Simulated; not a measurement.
# K vacancy in K₂SO₄: how the atoms around it move

A K vacancy in K₂SO₄, a crystal with space group C2/c: neutral, in a supercell of 55 atoms whose total spin moment was set to 1 μB. The atoms were relaxed with PBEsol.

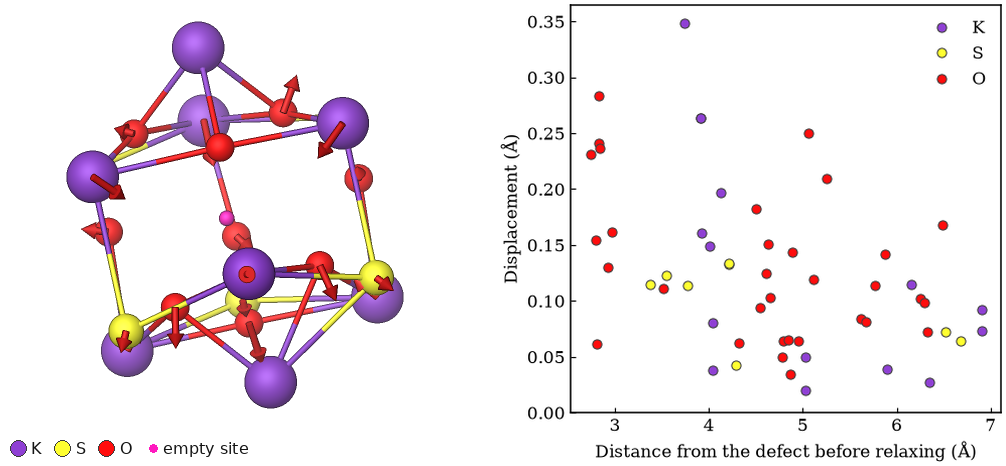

Left: the surroundings of the defect before relaxing, with arrows 4 times as long as the displacements. Right: how far each atom moves.

The nearest neighbours of the empty site are eight O. Their distance from it grows from 2.84 to 2.99 Å on average. The largest displacement is 0.35 Å; beyond 4.9 Å, half the shortest distance between a defect and its periodic image, no atom moves by more than 0.25 Å.

Measured cost: 4.7 min on 4 threads of Arm Neoverse V2, shared host (relaxation of atoms, PBEsol, spin-polarised, K15S8O32, 55 atoms, k-mesh 1×1×1, cutoff 420 eV).
